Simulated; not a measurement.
# CaPb: a line through a two-coordinate scan, part 2 of 2

One line of a two-coordinate grid on CaPb (P4/mmm, No. 123; 2 atoms in the cell): equal normal strain along x, y and z is varied, at amplitude of mode 6 (172 cm⁻¹) = −0.226 Å.

DFT LDA, scalar-relativistic, plane waves, PAW. The steps go on from the part before.

## Step 7: Grid point (−0.226 Å, 0.00 %)

The input, input.yaml:

```yaml
crystal:
  lattice:
    - [3.4684021342, 0.0, 0.0]
    - [0.0, 3.4684021342, 0.0]
    - [0.0, 0.0, 4.5272385114]
  atoms:
    - { symbol: Ca, position: [0.0, 0.0, -0.049920056] }
    - { symbol: Pb, position: [0.5, 0.5, 0.5096558687] }
basis:
  ecutwfc: 420
kpoints:
  mp_grid: { grid: [14, 14, 10] }
hamiltonian:
  xc: lda
scf:
  occupations: { method: gaussian, width: 0.15 }
output:
  forces: true
  stress: true
  eigenvalues: true
```

Command:

```bash
dft run input.yaml --threads 1 --pin off --max-ram 2048MiB --backend cpu --events-out ev --progress --plain --runs-dir out
```

Output:

```text
[... 32 lines left out ...]
SCF 1 converged in 7 iterations: F = -13376.099576 eV  dr2 = 1.11e-8
SCF converged after 7 iterations
Free energy (F): -13376.099576 eV
Harris-Foulkes:  -13376.099576 eV  (|F-HF|=7.16e-9)
Internal energy: -13376.089126 eV  (E = F + TS)
E sigma→0 (E₀):  -13376.094351 eV
Entropy (-TS):   -0.010450 eV (-5.225 meV/atom)
Fermi energy:    10.083149 eV
--- Per-component energies (eV) ---
  E_band       = -161.552794
  E_kinetic    = 572.344555
  E_local      = -1724.061808  (includes V_loc(G=0)·N_el)
  E_nonlocal   = 420.690517
  E_hartree    = 640.990897
  E_xc         = -355.404173
  E_vxc        = -305.079333  (∫ρ·V_xc dr)
  E_paw        = -10921.594347  (= ΣΔE_a)
  E_vpaw       = -407.427257  (= ΣTr[D̂ρ^β])
  E_aug_tail   = 0.000042  (compensation charges beyond the density's cutoff)
  E_ewald      = -2009.260259
  E_core_change = 0.205452  (= ΣΔE_core)
  E_smearing   = -0.010450  (= −TS)
  E_closure    = -0.000000  (closes the sum)
  Σ components = -13376.099576   (vs F -13376.099576, Δ=0.00e0)
--- Forces (eV/Å), atoms counted from 1 ---
  atom   1  Ca     0.00000000     0.00000000     0.97707016
  atom   2  Pb     0.00000000     0.00000000    -0.97713479
  max |Σ_I F_I| component: 6.46e-5 eV/Å
--- Stress (GPa, compression-positive) ---
        1.814659       0.000000      -0.000000
        0.000000       1.814659       0.000000
       -0.000000       0.000000      -0.125873
  P = ⅓ Tr σ = 1.1678 GPa (11.678 kbar)
--- Band table (eV; the first three rows and the last of 216) ---
  k-point 0: bands = ["-30.7939", "-12.0660", "-11.9755", "-11.9755", "-6.6325", "-6.4491", "-6.3454", "-6.3454", "-6.3358", "-0.2187", "9.2069", "10.4024", "11.2012", "13.3980", "13.3980", "14.4226"]
  k-point 1: bands = ["-30.7938", "-12.0694", "-11.9757", "-11.9757", "-6.6323", "-6.4466", "-6.3449", "-6.3449", "-6.3357", "-0.1667", "8.4990", "11.0434", "11.2056", "13.1504", "13.1504", "14.6973"]
  k-point 2: bands = ["-30.7935", "-12.0783", "-11.9761", "-11.9761", "-6.6318", "-6.4402", "-6.3436", "-6.3436", "-6.3356", "-0.0229", "7.4851", "11.2172", "11.8492", "12.7630", "12.7630", "14.7565"]
  k-point 215: bands = ["-30.7454", "-12.2139", "-12.2139", "-12.0270", "-6.5236", "-6.4267", "-6.4267", "-6.2535", "-6.1852", "3.6544", "7.7959", "7.7959", "8.3781", "13.7173", "13.8168", "13.8168"]
```

Wall time 15 s (1 thread of Arm Neoverse V2, shared host); peak memory 0.46 GiB.

Energy on the map's scale: 132 meV.

## Step 8: Grid point (−0.226 Å, 0.83 %)

Edit input.yaml of step 7 so:

```diff
@@ -2,5 +2,5 @@
   lattice:
-    - [3.4684021342, 0.0, 0.0]
-    - [0.0, 3.4684021342, 0.0]
-    - [0.0, 0.0, 4.5272385114]
+    - [3.4971898719, 0.0, 0.0]
+    - [0.0, 3.4971898719, 0.0]
+    - [0.0, 0.0, 4.564814591]
   atoms:
```

Command:

```bash
dft run input.yaml --threads 1 --pin off --max-ram 2048MiB --backend cpu --events-out ev --progress --plain --runs-dir out
```

Output:

```text
Warning: RAYON_NUM_THREADS=1 ignored (pool sized by the plan → 1); use --threads N
[... 7 set-up lines as earlier in the session ...]
Crystal: 2 atoms, lattice volume = 55.829 Å³
Basis set: ecut = 420 eV, 1075 PW (Γ)
Bands: 16, of which v1, the nominal top of the filled ones, is band 12 counted from 1 (11 counted from 0)
[... 2 set-up lines as earlier in the session ...]
k-points: 216 of 1960 (time reversal used)
[... 10 set-up lines as earlier in the session ...]
SCF iter   1: F=—  HF=-13376.106592 eV  |F-HF|=—  |Δ(HF+E_count)|=         —  Δρ=5.39e-3  dr2=9.89e-3  ethr=1.77e-3  ⟨swp⟩=7.3  Hψ=21847  notcnv=0
preconditioner: auto → Kerker (q_TF=auto, 2.370 Å⁻¹)  [metal: Δε(μ)=0.013 eV  Ē_g=17.025 eV  σ=0.150 eV  W_gap=0.05  n_scr=14 (ndim 8)  ℏωp=23.3 eV  f_vac=0.000  D(μ)=0.96/eV (n_scr^D=2)]
SCF iter   2: F=—  HF=-13376.105290 eV  |F-HF|=—  |Δ(HF+E_count)|=   1.30e-3  Δρ=2.77e-3  dr2=2.33e-3  ethr=4.12e-5  ⟨swp⟩=1.4  Hψ=5752  notcnv=0
SCF iter   3: F=—  HF=-13376.104747 eV  |F-HF|=—  |Δ(HF+E_count)|=   5.43e-4  Δρ=3.87e-4  dr2=7.19e-5  ethr=9.70e-6  ⟨swp⟩=2.2  Hψ=5539  notcnv=0
SCF iter   4: F=—  HF=-13376.104750 eV  |F-HF|=—  |Δ(HF+E_count)|=   2.87e-6  Δρ=1.03e-4  dr2=7.09e-6  ethr=3.00e-7  ⟨swp⟩=2.0  Hψ=4073  notcnv=0
SCF iter   5: F=—  HF=-13376.104750 eV  |F-HF|=—  |Δ(HF+E_count)|=   2.08e-7  Δρ=3.08e-5  dr2=1.37e-6  ethr=2.95e-8  ⟨swp⟩=1.0  Hψ=3442  notcnv=0
SCF iter   6: F=—  HF=-13376.104750 eV  |F-HF|=—  |Δ(HF+E_count)|=   1.88e-7  Δρ=1.20e-5  dr2=2.12e-7  ethr=5.71e-9  ⟨swp⟩=1.8  Hψ=3842  notcnv=0
SCF iter   7: F=-13376.104750 eV  HF=-13376.104750 eV  |F-HF|=8.68e-9  |Δ(HF+E_count)|=   5.91e-8  Δρ=3.68e-6  dr2=1.32e-8  ethr=4.17e-10  ⟨swp⟩=5.4  Hψ=14818  notcnv=0
SCF 1 converged in 7 iterations: F = -13376.104750 eV  dr2 = 1.32e-8
SCF converged after 7 iterations
Free energy (F): -13376.104750 eV
Harris-Foulkes:  -13376.104750 eV  (|F-HF|=8.68e-9)
Internal energy: -13376.093912 eV  (E = F + TS)
E sigma→0 (E₀):  -13376.099331 eV
Entropy (-TS):   -0.010838 eV (-5.419 meV/atom)
Fermi energy:    9.758588 eV
--- Per-component energies (eV) ---
  E_band       = -169.146206
  E_kinetic    = 571.526727
  E_local      = -1748.962072  (includes V_loc(G=0)·N_el)
  E_nonlocal   = 420.638534
  E_hartree    = 649.776480
  E_xc         = -355.072076
  E_vxc        = -304.644384  (∫ρ·V_xc dr)
  E_paw        = -10921.486320  (= ΣΔE_a)
  E_vpaw       = -407.256601  (= ΣTr[D̂ρ^β])
  E_aug_tail   = 0.000040  (compensation charges beyond the density's cutoff)
  E_ewald      = -1992.720678
  E_core_change = 0.205452  (= ΣΔE_core)
  E_smearing   = -0.010838  (= −TS)
  E_closure    = 0.000000  (closes the sum)
  Σ components = -13376.104750   (vs F -13376.104750, Δ=0.00e0)
--- Forces (eV/Å), atoms counted from 1 ---
  atom   1  Ca     0.00000000     0.00000000     0.90040440
  atom   2  Pb    -0.00000000     0.00000000    -0.90046987
  max |Σ_I F_I| component: 6.55e-5 eV/Å
--- Stress (GPa, compression-positive) ---
        0.709562       0.000000      -0.000000
        0.000000       0.709562       0.000000
       -0.000000       0.000000      -1.213076
  P = ⅓ Tr σ = 0.0687 GPa (0.687 kbar)
--- Band table (eV; the first three rows and the last of 216) ---
  k-point 0: bands = ["-31.1673", "-12.4318", "-12.3518", "-12.3518", "-6.9137", "-6.7386", "-6.6454", "-6.6454", "-6.6394", "-0.4231", "8.9022", "10.0626", "10.8965", "13.0117", "13.0117", "13.9286"]
  k-point 1: bands = ["-31.1672", "-12.4348", "-12.3520", "-12.3520", "-6.9135", "-6.7364", "-6.6450", "-6.6450", "-6.6394", "-0.3735", "8.1963", "10.7101", "10.9014", "12.7753", "12.7753", "14.1912"]
  k-point 2: bands = ["-31.1670", "-12.4426", "-12.3524", "-12.3524", "-6.9131", "-6.7305", "-6.6439", "-6.6439", "-6.6392", "-0.2368", "7.1971", "10.9143", "11.5184", "12.4026", "12.4026", "14.3558"]
  k-point 215: bands = ["-31.1238", "-12.5709", "-12.5709", "-12.3954", "-6.8146", "-6.7221", "-6.7221", "-6.5577", "-6.4980", "3.2964", "7.5492", "7.5492", "8.1220", "13.3401", "13.3974", "13.3974"]
```

Wall time 14 s (1 thread of Arm Neoverse V2, shared host); peak memory 0.47 GiB.

Energy on the map's scale: 127 meV.

## Step 9: The run at (−0.226 Å, 1.67 %)

Edit input.yaml of step 8 so:

```diff
@@ -2,5 +2,5 @@
   lattice:
-    - [3.4971898719, 0.0, 0.0]
-    - [0.0, 3.4971898719, 0.0]
-    - [0.0, 0.0, 4.564814591]
+    - [3.5263244498, 0.0, 0.0]
+    - [0.0, 3.5263244498, 0.0]
+    - [0.0, 0.0, 4.6028433945]
   atoms:
@@ -20 +20,5 @@
   eigenvalues: true
+  write_density: true
+  write_potential: true
+  elf: true
+  volumetric_format: npy
```

Command:

```bash
dft run input.yaml --threads 1 --pin off --max-ram 2048MiB --backend cpu --events-out ev --progress --plain --runs-dir out
```

Output:

```text
[... 32 lines left out ...]
SCF 1 converged in 7 iterations: F = -13376.100914 eV  dr2 = 1.43e-8
SCF converged after 7 iterations
Free energy (F): -13376.100914 eV
Harris-Foulkes:  -13376.100914 eV  (|F-HF|=9.51e-9)
Internal energy: -13376.089756 eV  (E = F + TS)
E sigma→0 (E₀):  -13376.095335 eV
Entropy (-TS):   -0.011158 eV (-5.579 meV/atom)
Fermi energy:    9.441515 eV
--- Per-component energies (eV) ---
  E_band       = -176.620972
  E_kinetic    = 570.735743
  E_local      = -1773.834871  (includes V_loc(G=0)·N_el)
  E_nonlocal   = 420.589809
  E_hartree    = 658.596912
  E_xc         = -354.748285
  E_vxc        = -304.219822  (∫ρ·V_xc dr)
  E_paw        = -10921.377784  (= ΣΔE_a)
  E_vpaw       = -407.084178  (= ΣTr[D̂ρ^β])
  E_aug_tail   = 0.000040  (compensation charges beyond the density's cutoff)
  E_ewald      = -1976.256771
  E_core_change = 0.205452  (= ΣΔE_core)
  E_smearing   = -0.011158  (= −TS)
  E_closure    = -0.000000  (closes the sum)
  Σ components = -13376.100914   (vs F -13376.100914, Δ=0.00e0)
--- Forces (eV/Å), atoms counted from 1 ---
  atom   1  Ca     0.00000000     0.00000000     0.82732363
  atom   2  Pb     0.00000000     0.00000000    -0.82738458
  max |Σ_I F_I| component: 6.09e-5 eV/Å
--- Stress (GPa, compression-positive) ---
       -0.287387       0.000000      -0.000000
        0.000000      -0.287387       0.000000
       -0.000000       0.000000      -2.186094
  P = ⅓ Tr σ = -0.9203 GPa (-9.203 kbar)
--- Band table (eV; the first three rows and the last of 216) ---
  k-point 0: bands = ["-31.5355", "-12.7928", "-12.7225", "-12.7225", "-7.1916", "-7.0244", "-6.9409", "-6.9409", "-6.9384", "-0.6235", "8.6041", "9.7285", "10.5971", "12.6323", "12.6323", "13.4471"]
  k-point 1: bands = ["-31.5354", "-12.7954", "-12.7226", "-12.7226", "-7.1914", "-7.0224", "-6.9406", "-6.9406", "-6.9383", "-0.5764", "7.9001", "10.3826", "10.6024", "12.4069", "12.4069", "13.6977"]
  k-point 2: bands = ["-31.5352", "-12.8022", "-12.7229", "-12.7229", "-7.1910", "-7.0170", "-6.9397", "-6.9397", "-6.9382", "-0.4464", "6.9158", "10.6165", "11.1932", "12.0484", "12.0484", "13.9618"]
  k-point 215: bands = ["-31.4964", "-12.9235", "-12.9235", "-12.7590", "-7.1014", "-7.0130", "-7.0130", "-6.8572", "-6.8056", "2.9455", "7.3074", "7.3074", "7.8710", "12.9708", "12.9879", "12.9879"]
```

Wall time 21 s (1 thread of Arm Neoverse V2, shared host); peak memory 0.46 GiB.

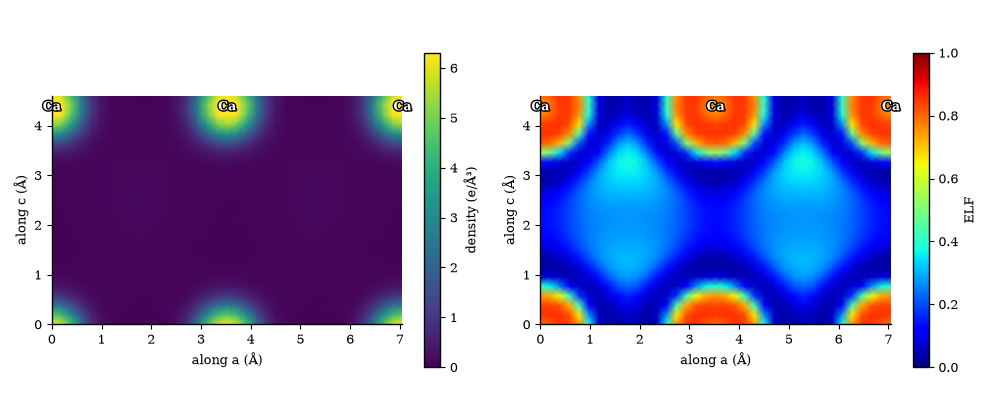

Density (left) and ELF (right) in a lattice plane of the grid's cell (edges 3.53 and 4.60 Å, at 0.000 of the third edge), which holds Ca. Only atoms in the plane are labelled; the density scale stops at 6.30 e/Å³. Both are smooth fields of the valence electrons: close to the nuclei they are not physical.

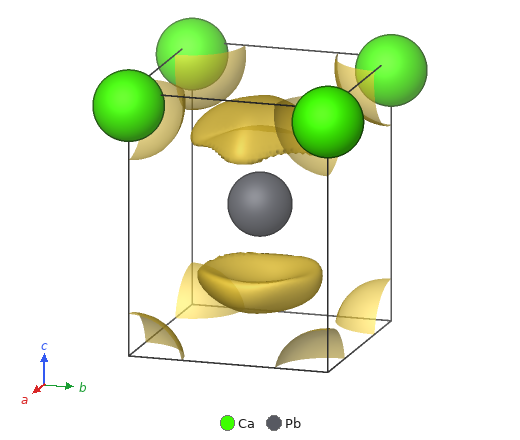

Surface of ELF = 0.47, drawn in one cell.

Outside the cores ELF peaks at 0.53 beside Pb, off the lines to its neighbours, 1.6 Å from Pb.

On the map this point reads 131 meV.

## Step 10: Grid point (−0.226 Å, 2.50 %)

The input, input.yaml:

```yaml
crystal:
  lattice:
    - [3.5551121876, 0.0, 0.0]
    - [0.0, 3.5551121876, 0.0]
    - [0.0, 0.0, 4.6404194742]
  atoms:
    - { symbol: Ca, position: [0.0, 0.0, -0.049920056] }
    - { symbol: Pb, position: [0.5, 0.5, 0.5096558687] }
basis:
  ecutwfc: 420
kpoints:
  mp_grid: { grid: [14, 14, 10] }
hamiltonian:
  xc: lda
scf:
  occupations: { method: gaussian, width: 0.15 }
output:
  forces: true
  stress: true
  eigenvalues: true
```

Command:

```bash
dft run input.yaml --threads 1 --pin off --max-ram 2048MiB --backend cpu --events-out ev --progress --plain --runs-dir out
```

Output:

```text
[... 32 lines left out ...]
SCF 1 converged in 7 iterations: F = -13376.088887 eV  dr2 = 1.50e-8
SCF converged after 7 iterations
Free energy (F): -13376.088887 eV
Harris-Foulkes:  -13376.088887 eV  (|F-HF|=9.93e-9)
Internal energy: -13376.077463 eV  (E = F + TS)
E sigma→0 (E₀):  -13376.083175 eV
Entropy (-TS):   -0.011424 eV (-5.712 meV/atom)
Fermi energy:    9.138896 eV
--- Per-component energies (eV) ---
  E_band       = -183.806616
  E_kinetic    = 569.988541
  E_local      = -1798.093439  (includes V_loc(G=0)·N_el)
  E_nonlocal   = 420.545221
  E_hartree    = 667.241956
  E_xc         = -354.439930
  E_vxc        = -303.815040  (∫ρ·V_xc dr)
  E_paw        = -10921.271394  (= ΣΔE_a)
  E_vpaw       = -406.914285  (= ΣTr[D̂ρ^β])
  E_aug_tail   = 0.000041  (compensation charges beyond the density's cutoff)
  E_ewald      = -1960.253911
  E_core_change = 0.205452  (= ΣΔE_core)
  E_smearing   = -0.011424  (= −TS)
  E_closure    = 0.000000  (closes the sum)
  Σ components = -13376.088887   (vs F -13376.088887, Δ=0.00e0)
--- Forces (eV/Å), atoms counted from 1 ---
  atom   1  Ca     0.00000000     0.00000000     0.75923025
  atom   2  Pb     0.00000000     0.00000000    -0.75928925
  max |Σ_I F_I| component: 5.90e-5 eV/Å
--- Stress (GPa, compression-positive) ---
       -1.164096       0.000000      -0.000000
        0.000000      -1.164096       0.000000
       -0.000000       0.000000      -3.033909
  P = ⅓ Tr σ = -1.7874 GPa (-17.874 kbar)
--- Band table (eV; the first three rows and the last of 216) ---
  k-point 0: bands = ["-31.8899", "-13.1406", "-13.0788", "-13.0788", "-7.4597", "-7.2999", "-7.2257", "-7.2251", "-7.2251", "-0.8157", "8.3192", "9.4075", "10.3096", "12.2685", "12.2685", "12.9891"]
  k-point 1: bands = ["-31.8898", "-13.1429", "-13.0789", "-13.0789", "-7.4595", "-7.2980", "-7.2257", "-7.2249", "-7.2249", "-0.7708", "7.6171", "10.0680", "10.3153", "12.0534", "12.0534", "13.2278"]
  k-point 2: bands = ["-31.8897", "-13.1488", "-13.0791", "-13.0791", "-7.4591", "-7.2930", "-7.2256", "-7.2241", "-7.2241", "-0.6471", "6.6475", "10.3303", "10.8810", "11.7084", "11.7084", "13.5834"]
  k-point 215: bands = ["-31.8548", "-13.2636", "-13.2636", "-13.1092", "-7.3775", "-7.2928", "-7.2928", "-7.1451", "-7.1010", "2.6096", "7.0757", "7.0757", "7.6305", "12.5975", "12.5975", "12.6177"]
```

Run time: 14 s. Hardware: 1 thread of Arm Neoverse V2, shared host; peak memory 0.47 GiB.

Energy on the map's scale: 143 meV.

## Step 11: The line in numbers

What follows sums up all 2 parts.

| equal normal strain along x, y and z (%) | step | energy (meV) | slope (meV per %) | pressure (GPa) | largest force on an atom (eV/Å) |
| --- | --- | --- | --- | --- | --- |
| −2.50 | 3 | 210 | −52 | 5.4 | 1.24 |
| −1.67 | 4 | 173 | −37 | 3.8 | 1.15 |
| −0.83 | 6 | 147 | −24 | 2.4 | 1.06 |
| 0.00 | 7 | 132 | −12 | 1.2 | 0.98 |
| 0.83 | 8 | 127 | −1 | 0.1 | 0.90 |
| 1.67 | 9 | 131 | 10 | −0.9 | 0.83 |
| 2.50 | 10 | 143 | 19 | −1.8 | 0.76 |

Energies count from the relaxed high-symmetry cell. Slopes come from the forces (and the stress, where the cell changes), not from differences of energies.

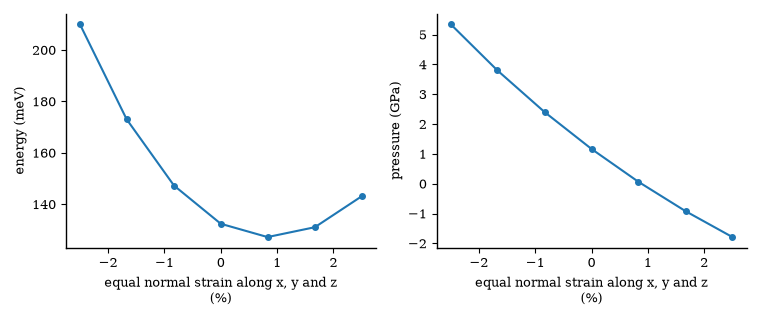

Energy and pressure along the line.

```
                                             run         outcome
step 5, run with ecutwfc 300 eV (against step 4)  +36.9 meV/atom
```

What this shows: Along the line the energy is lowest at 0.83 %, 127 meV from the zero. A fit to energies and slopes at the lowest point and its two neighbours puts the minimum at 0.885 %, with a curvature of about 13 meV per %². The well is lopsided: two grid steps out, the energy rises by 20 meV towards smaller values and 16 meV towards larger ones. The highest point computed, at −2.50 %, lies 83 meV above the lowest. This is one cut through a surface in two coordinates; the map's lowest point lies off it. The runs treat Pb without spin-orbit coupling.
